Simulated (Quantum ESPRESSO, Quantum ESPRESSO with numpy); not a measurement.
# TlBr: Seebeck coefficient, 600 K against p-type doping, fitted and tested on a withheld row

System: TlBr, 1 Tl and 1 Br in the cell, space group Fm-3m. Cell as run: a = 4.538, b = 4.538, c = 4.538 Å, angles 60.0, 60.0, 60.0°, 2 atoms. From the study “TlBr: band edges, effective masses and transport”.

Method: DFT LDA, scalar-relativistic, plane waves, PseudoDojo norm-conserving pseudopotentials (Quantum ESPRESSO 7.5). Settings shared by all rows: cutoff 62 Ry. Semilocal functionals usually give gaps that are too small, and light masses that are too light along with them. Spin–orbit coupling is left out, which can shift and split bands of the heavier elements.

Mean of the diagonal.

The table, with one value held back:

| p-type doping (cm⁻³) | Seebeck coefficient, 600 K (μV/K) |
| --- | --- |
| 1.000e17 | 756.3 |
| 1.000e18 | 558.1 |
| 3.000e18 | ? |
| 1.000e19 | 361.4 |
| 3.000e19 | 270.5 |
| 1.000e20 | 178.8 |
| 3.000e20 | 111.8 |
| 1.000e21 | 69.2 |

Fit the rows given and predict the Seebeck coefficient, 600 K at p-type doping = 3.000e18 cm⁻³.

**Law.** For a non-degenerate semiconductor the Seebeck coefficient moves by (k/e) ln 10 = 198 μV/K for each decade of carriers, a straight line in log10 n. Only rows with |S| over 200 μV/K (a picked bound, near the onset of degeneracy) and past any maximum of |S| are used. In symbols, S = c0 + c1 log10 n, with Seebeck coefficient, 600 K in μV/K.

**Fit.** Least squares on 4 rows: the means are 18.3693 for log10 n and 486.575 for the value; the sums about the means are Sxx = 3.63615 and Sxy = -714.043. So c1 = Sxy/Sxx = -196.373 and c0 = 486.575 − c1 × 18.3693 = 4093.81.

| p-type doping (cm⁻³) | log10 n | computed | fit | computed − fit |
| --- | --- | --- | --- | --- |
| 1.000e17 | 17 | 756.3 | 755.47 | 0.83 |
| 1.000e18 | 18 | 558.1 | 559.10 | -1.00 |
| 1.000e19 | 19 | 361.4 | 362.72 | -1.32 |
| 3.000e19 | 19.477 | 270.5 | 269.05 | 1.45 |

The slope is -196 μV/K a decade, 99 % of the non-degenerate 198.

**Prediction.** At p-type doping = 3.000e18 cm⁻³, log10 n = 18.477, so the law predicts 465.43 μV/K. The computed value is 463.8 μV/K, 1.63 below the prediction (0.3 % of it). The row lies between fitted rows, so this is an interpolation. The miss is 1.4 times the rms residual of the fit, 1.18.

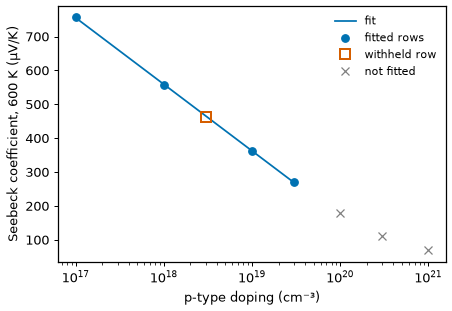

The rows, the fitted law and the withheld row.

Measured cost of this study's runs, whether or not they are used above (Quantum ESPRESSO's pw.x, LDA, TlBr, 2 atoms, cutoff 62 Ry), all on 4 MPI ranks of Arm Neoverse V2, shared host:

| run | k-mesh | dense mesh | runs | wall time |
| --- | --- | --- | --- | --- |
| SCF | 6×6×6 | – | 2 | 4.1 to 4.3 s each |
| cell relaxation | 6×6×6 | – | 1 | 30 s |
| states at fixed density | 18×18×18 | 18×18×18 | 1 | 31 s |
| bands at fixed density | – | – | 2 | 8.9 to 17 s each |

Each time is that of one step. Some steps read the files of earlier runs, which need not all be listed here.

[Hosts, paths, dates, database ids (printed as entryN), source tags and the programs' standing remarks are cut or masked in the printed files.]
